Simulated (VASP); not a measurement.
# PtSe2: band-structure run (part 1 of 2)

The run: band-structure run of PtSe2 (P-3m1, 3 atoms in the cell). Method and program: Kohn-Sham DFT of a periodic cell, PBE, spin-orbit coupling, VASP PAW PBE potentials, recommended (VASP 6.6.1).

The structure derives from an entry of the Crystallography Open Database.

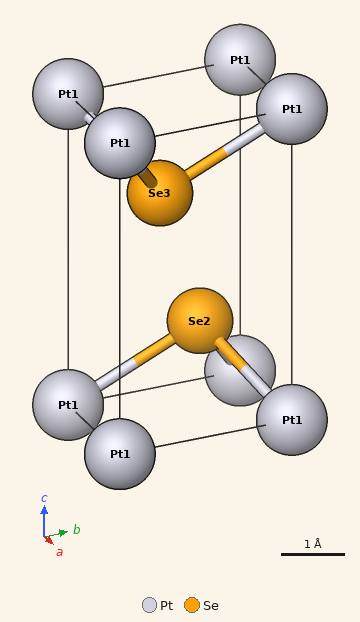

**Figure 1.** The structure (ball-and-stick view of the cell of the calculation, seen slightly off an axis; atoms are numbered from 1 in the order of the input).

### Key numbers

```csv
quantity,value
outcome,converged
space group (tolerance 0.01 Å),P-3m1 (164)
electrons treated,22
free energy,−14.5814 eV
Fermi energy of the self-consistent step,6.663 eV
gap on the k-point mesh,none (metallic)
gap on the band path,0.00 eV
pressure,7.46 GPa
largest force (length of the vector),0.613 eV/Å
hardware,"1 thread of Intel Xeon (Granite Rapids), 64 GiB of memory available, shared host"
wall time,6.6 min
peak memory,0.52 GiB
```

### Notes

The cell is under a pressure of 7.5 GPa at this level, so it is not at its equilibrium volume.

### INCAR
```
  PREC = Accurate
  ENCUT = 520
  EDIFF = 1E-6
  ISMEAR = 0
  SIGMA = 0.02
  LREAL = False
  LASPH = True
  NELM = 60
  ALGO = Normal
  ISIF = 2
  LWAVE = False
  LCHARG = False
  MAGMOM = 0 0 0 0 0 0 0 0 0
  LORBIT = 11
  LSORBIT = True
  GGA_COMPAT = False
  LMAXMIX = 4
  GGA = PE
  NBANDS = 35
```

### KPOINTS
```
regular mesh
0
Gamma
  9 9 6
```

### KPOINTS_OPT
```
path GMKGALHA,LM,KH
20
line-mode
reciprocal
 0.0000000000  0.0000000000  0.0000000000  G
 0.5000000000  0.0000000000  0.0000000000  M

 0.5000000000  0.0000000000  0.0000000000  M
 0.3333333333  0.3333333333  0.0000000000  K

 0.3333333333  0.3333333333  0.0000000000  K
 0.0000000000  0.0000000000  0.0000000000  G

 0.0000000000  0.0000000000  0.0000000000  G
 0.0000000000  0.0000000000  0.5000000000  A

 0.0000000000  0.0000000000  0.5000000000  A
 0.5000000000  0.0000000000  0.5000000000  L

 0.5000000000  0.0000000000  0.5000000000  L
 0.3333333333  0.3333333333  0.5000000000  H

 0.3333333333  0.3333333333  0.5000000000  H
 0.0000000000  0.0000000000  0.5000000000  A

 0.5000000000  0.0000000000  0.5000000000  L
 0.5000000000  0.0000000000  0.0000000000  M

 0.3333333333  0.3333333333  0.0000000000  K
 0.3333333333  0.3333333333  0.5000000000  H
```

### POSCAR
```
PtSe2
1.0
    3.7240000000      0.0000000000      0.0000000000
   -1.8620000000      3.2250786000      0.0000000000
    0.0000000000      0.0000000000      5.0620000000
Pt Se
1 2
Direct
    0.0000000000      0.0000000000      0.0000000000
    0.3333333300      0.6666666700      0.2500000000
    0.6666666700      0.3333333300      0.7500000000
```

Launched with:
```bash
cat potpaw_PBE.64/Pt/POTCAR potpaw_PBE.64/Se/POTCAR > POTCAR
mpirun -np 1 vasp_ncl > vasp.out
```

### OSZICAR
```
N       E                     dE             d eps       ncg     rms          rms(c)
DAV:   1     0.118769791341E+03    0.11877E+03   -0.98591E+03  4356   0.112E+03
DAV:   2    -0.822548917021E+01   -0.12700E+03   -0.12001E+03  5171   0.226E+02
DAV:   3    -0.153320976440E+02   -0.71066E+01   -0.69821E+01  5250   0.510E+01
DAV:   4    -0.154104000331E+02   -0.78302E-01   -0.78194E-01  5149   0.585E+00
DAV:   5    -0.154113929781E+02   -0.99294E-03   -0.99278E-03  5228   0.658E-01    0.147E+01
DAV:   6    -0.147866241729E+02    0.62477E+00   -0.36557E+00  4535   0.201E+01    0.903E+00
DAV:   7    -0.146038821149E+02    0.18274E+00   -0.74289E-01  4499   0.927E+00    0.465E+00
DAV:   8    -0.145855594251E+02    0.18323E-01   -0.48200E-02  4935   0.145E+00    0.166E+00
DAV:   9    -0.145812476961E+02    0.43117E-02   -0.67976E-03  5018   0.887E-01    0.391E-01
DAV:  10    -0.145813458983E+02   -0.98202E-04   -0.14418E-03  5124   0.267E-01    0.113E-01
DAV:  11    -0.145814208906E+02   -0.74992E-04   -0.18582E-04  4763   0.113E-01    0.414E-02
DAV:  12    -0.145814245221E+02   -0.36316E-05   -0.11993E-05  5279   0.378E-02    0.993E-03
DAV:  13    -0.145814258067E+02   -0.12846E-05   -0.21631E-06  4818   0.991E-03    0.536E-03
DAV:  14    -0.145814263771E+02   -0.57035E-06   -0.92612E-07  3934   0.702E-03
   1 F= -.14581426E+02 E0= -.14581329E+02  d E =-.194142E-03  mag=    -0.0000    -0.0000    -0.0000
       N       E                     dE             ncg
DAV:   1     0.910740894901E+04   -0.18964E+05     4340
DAV:   2     0.120594422108E+04   -0.79015E+04     5268
DAV:   3     0.789590297440E+03   -0.41635E+03     5183
DAV:   4     0.785022265806E+03   -0.45680E+01     5043
DAV:   5     0.784943951010E+03   -0.78315E-01     5262
DAV:   6     0.784942004222E+03   -0.19468E-02     5212
DAV:   7     0.784941935993E+03   -0.68228E-04     5022
DAV:   8     0.784941933860E+03   -0.21331E-05     3865
DAV:   9     0.784941933678E+03   -0.18273E-06     3137
       N       E                     dE             ncg
DAV:   1     0.933159775350E+04   -0.21063E+05     4348
DAV:   2     0.124883373874E+04   -0.80828E+04     5170
DAV:   3     0.805265380402E+03   -0.44357E+03     5291
DAV:   4     0.799897518498E+03   -0.53679E+01     5060
DAV:   5     0.799812077127E+03   -0.85441E-01     5279
DAV:   6     0.799809874358E+03   -0.22028E-02     5150
DAV:   7     0.799809799352E+03   -0.75006E-04     5182
DAV:   8     0.799809796877E+03   -0.24750E-05     4075
DAV:   9     0.799809796694E+03   -0.18313E-06     3188
       N       E                     dE             ncg
DAV:   1     0.126755280984E+05   -0.29525E+05     3928
DAV:   2     0.562633946749E+04   -0.70492E+04     4658
DAV:   3     0.526333493572E+04   -0.36300E+03     4749
DAV:   4     0.525941780116E+04   -0.39171E+01     4667
DAV:   5     0.525935213132E+04   -0.65670E-01     4823
DAV:   6     0.525935039867E+04   -0.17327E-02     4759
DAV:   7     0.525935033873E+04   -0.59948E-04     4679
DAV:   8     0.525935033664E+04   -0.20907E-05     3684
DAV:   9     0.525935033645E+04   -0.18564E-06     3195
```

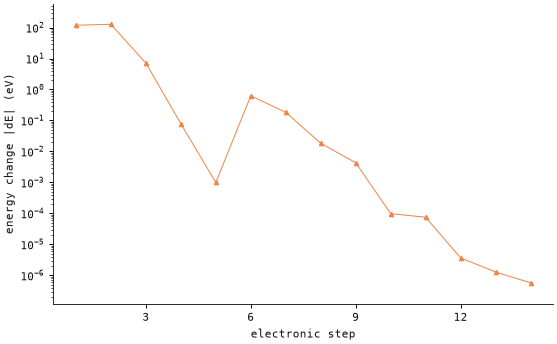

**Figure 2.** Convergence of the self-consistent field: energy change |dE| against the electronic step. It takes 14 electronic steps. The density is held fixed in the first few steps, and dE rises again when its update begins.

### Parts of OUTCAR
```
PREC = Accurate
   ENCUT = 520
   EDIFF = 1E-6
   ISMEAR = 0
   LREAL = False
   LASPH = True
   NELM = 60
   ISIF = 2
   LORBIT = 11
   LSORBIT = True
   GGA = PE

 ion  position               nearest neighbor table
   1  0.000  0.000  0.000-   2 2.49   3 2.49   2 2.49   3 2.49   3 2.49   2 2.49
   2  0.333  0.667  0.250-   1 2.49   1 2.49   1 2.49
   3  0.667  0.333  0.750-   1 2.49   1 2.49   1 2.49

  LATTYP: Found a hexagonal cell.
 ALAT       =     3.7240000000
 C/A-ratio  =     1.3592910849

  Lattice vectors:

 A1 = (   3.7240000000,   0.0000000000,   0.0000000000)
 A2 = (  -1.8620000000,   3.2250786000,   0.0000000000)
 A3 = (   0.0000000000,   0.0000000000,   5.0620000000)

Analysis of symmetry for initial positions (statically):
=====================================================================
 Subroutine PRICEL returns:
 Original cell was already a primitive cell.

 Routine SETGRP: Setting up the symmetry group for a
 hexagonal supercell.

 Subroutine GETGRP returns: Found 12 space group operations
 (whereof 12 operations were pure point group operations)
 out of a pool of 24 trial point group operations.

The static configuration has the point symmetry D_3d.

Analysis of symmetry for dynamics (positions and initial velocities):
=====================================================================
 Subroutine PRICEL returns:
 Original cell was already a primitive cell.

 Routine SETGRP: Setting up the symmetry group for a
 hexagonal supercell.

 Subroutine GETGRP returns: Found 12 space group operations
 (whereof 12 operations were pure point group operations)
 out of a pool of 24 trial point group operations.

The dynamic configuration has the point symmetry D_3d.

Analysis of structural, dynamic, and magnetic symmetry:
=====================================================================
 Subroutine PRICEL returns:
 Original cell was already a primitive cell.

 Routine SETGRP: Setting up the symmetry group for a
 hexagonal supercell.

 Subroutine GETGRP returns: Found 12 space group operations
 (whereof 12 operations were pure point group operations)
 out of a pool of 24 trial point group operations.

The overall configuration has the point symmetry D_3d.

 Subroutine INISYM returns: Found 12 space group operations
 (whereof 12 operations are pure point group operations),
 and found     1 'primitive' translations

----------------------------------------------------------------------------------------

                                     Primitive cell

  volume of cell :      60.7956

  direct lattice vectors                    reciprocal lattice vectors
     3.724000000  0.000000000  0.000000000     0.268528464  0.155034981  0.000000000
    -1.862000000  3.225078600  0.000000000     0.000000000  0.310069962  0.000000000
     0.000000000  0.000000000  5.062000000     0.000000000  0.000000000  0.197550375

  length of vectors
     3.724000000  3.723999997  5.062000000     0.310069962  0.310069962  0.197550375

  position of ions in fractional coordinates (direct lattice)
     0.000000000  0.000000000  0.000000000
     0.333333330  0.666666670  0.250000000
     0.666666670  0.333333330  0.750000000

  ion indices of the primitive-cell ions
   primitive index   ion index
                 1           1
                 2           2
                 3           3

----------------------------------------------------------------------------------------

 KPOINTS: regular mesh

Automatic generation of k-mesh.
 Grid dimensions read from file:
 generate k-points for:    9    9    6

 Generating k-lattice:

  Cartesian coordinates                     Fractional coordinates (reciprocal lattice)
     0.029836496  0.017226109  0.000000000     0.111111111  0.000000000  0.000000000
     0.000000000  0.034452218  0.000000000     0.000000000  0.111111111  0.000000000
     0.000000000  0.000000000  0.032925063     0.000000000  0.000000000  0.166666667

  Length of vectors
     0.034452218  0.034452218  0.032925063

  Shift w.r.t. Gamma in fractional coordinates (k-lattice)
     0.000000000  0.000000000  0.000000000

 Subroutine IBZKPT returns following result:
 ===========================================

 Found     62 irreducible k-points:

 Following reciprocal coordinates:
            Coordinates               Weight
  0.000000  0.000000  0.000000      1.000000
  0.111111  0.000000  0.000000      6.000000
  0.222222  0.000000  0.000000      6.000000
  0.333333 -0.000000  0.000000      6.000000
  0.444444  0.000000  0.000000      6.000000
  0.111111  0.111111  0.000000      6.000000
  0.222222  0.111111  0.000000     12.000000
  0.333333  0.111111  0.000000     12.000000
  0.444444  0.111111  0.000000      6.000000
  0.222222  0.222222  0.000000      6.000000
  0.333333  0.222222  0.000000     12.000000
  0.333333  0.333333  0.000000      2.000000
  0.000000  0.000000  0.166667      2.000000
  0.111111  0.000000  0.166667      6.000000
  0.000000  0.111111  0.166667      6.000000
  0.222222  0.000000  0.166667      6.000000
  0.000000  0.222222  0.166667      6.000000
  0.333333 -0.000000  0.166667      6.000000
  0.000000  0.333333  0.166667      6.000000
  0.444444  0.000000  0.166667      6.000000
  0.000000  0.444444  0.166667      6.000000
  0.111111  0.111111  0.166667     12.000000
  0.222222  0.111111  0.166667     12.000000
 -0.111111  0.333333  0.166667     12.000000
 [... further k-points ...]
   k-points           NKPTS =     62   k-points in BZ     NKDIM =     62   number of bands    NBANDS=     35
   number of dos      NEDOS =    301   number of ions     NIONS =      3
   total plane-waves  NPLWV =  31360
   dimension x,y,z NGX =    28 NGY =   28 NGZ =   40
   dimension x,y,z NGXF=    56 NGYF=   56 NGZF=   80
   ions per type =               1   2
   NGX,Y,Z   is equivalent  to a cutoff of  12.50, 12.50, 13.14 a.u.
   NGXF,Y,Z  is equivalent  to a cutoff of  25.00, 25.00, 26.27 a.u.
 SYSTEM =  unknown system
   PREC   = accura    normal or accurate (medium, high low for compatibility)
   ISTART =      0    job   : 0-new  1-cont  2-samecut
   ICHARG =      2    charge: 1-file 2-atom 10-const
   ISPIN  =      1    spin polarized calculation?
   LNONCOLLINEAR =      T non collinear calculations
   LSORBIT =      T    spin-orbit coupling
   LASPH  =      T    aspherical Exc in radial PAW
   ENCUT  =  520.0 eV  38.22 Ry    6.18 a.u.   6.92  6.92  9.41*2*pi/ulx,y,z
   NELM   =     60;   NELMIN=  2; NELMDL= -5     # of ELM steps
   EDIFF  = 0.1E-05   stopping-criterion for ELM
   LREAL  =      F    real-space projection
   EDIFFG = 0.1E-04   stopping-criterion for IOM
   NSW    =      0    number of steps for IOM
   IBRION =     -1    ionic relax: 0-MD 1-quasi-New 2-CG
   NFREE  =      0    steps in history (QN), initial steepest desc. (CG)
   ISIF   =      2    stress and relaxation
   ISYM   =      2    0-nonsym 1-usesym 2-fastsym
   POTIM  = 0.5000    time-step for ionic-motion
   TEBEG  =    0.0;   TEEND  =   0.0 temperature during run
   PSTRESS=    0.0 pullay stress
   NELECT =      22.0000    total number of electrons
   NUPDOWN=      -1.0000    fix difference up-down
   EMIN   =  10.00;   EMAX   =-10.00  energy-range for DOS
   EFERMI =   0.00;   METHOD = LEGACY
   ISMEAR =     0;   SIGMA  =   0.02  broadening in eV -4-tet -1-fermi 0-gaus
   EFERMI_NEDOS =   21; number of points for ismear=-14 and -15
   IALGO  =     38    algorithm
   IMIX   =      4    mixing-type and parameters
     AMIX     =   0.40;   BMIX     =  1.00
     AMIX_MAG =   1.60;   BMIX_MAG =  1.00
  volume/ion in A,a.u.               =      20.27       136.76
  Fermi-wavevector in a.u.,A,eV,Ry     =   1.166608  2.204570 18.517184  1.360975
  Thomas-Fermi vector in A             =   2.303119
   LORBIT       =     11    0 simple, 1 ext, 2 COOP (PROOUT), +10 PAW based schemes
   GGA     = PE    functional components
   LHFCALC =     F    Hartree Fock is set to
   AEXX    =    0.0000 exact exchange contribution
   IVDW    =     0    specifies the selected vdW correction
   LEPSILON=     F    determine dielectric tensor
   LRPA    =     F    only Hartree local field effects (RPA)
 Gauss-broadening in eV      SIGMA  =   0.02
  energy-cutoff  :      520.00
  volume of cell :       60.80
 maximum number of plane-waves:      3300
   NGX = 13   NGY = 13   NGZ = 19

 number of electron      21.9999999 magnetization      -0.0000000     -0.0000000     -0.0000000

 number of electron      21.9999999 magnetization      -0.0000000     -0.0000000      0.0000000

 number of electron      21.9999999 magnetization       0.0000000      0.0000000     -0.0000000

 number of electron      21.9999999 magnetization       0.0000000      0.0000000      0.0000000

 Free energy of the ion-electron system (eV)
  ---------------------------------------------------
  ext. energy  EPLUGINS =         0.00000000
  ---------------------------------------------------
  free energy    TOTEN  =       -14.58142638 eV

  energy without entropy =      -14.58123223  energy(sigma->0) =      -14.58132931

 E-fermi :   6.6630     XC(G=0): -10.6339     alpha+bet :-11.1849

 val. band max:        6.6557265762   @ k =   0.0000   0.3333   0.3333
 cond. band min:       6.6717757895   @ k =   0.3333   0.3333   0.0000
 fundamental gap:      0.0160492133
 Fermi energy:         6.6630410654
```
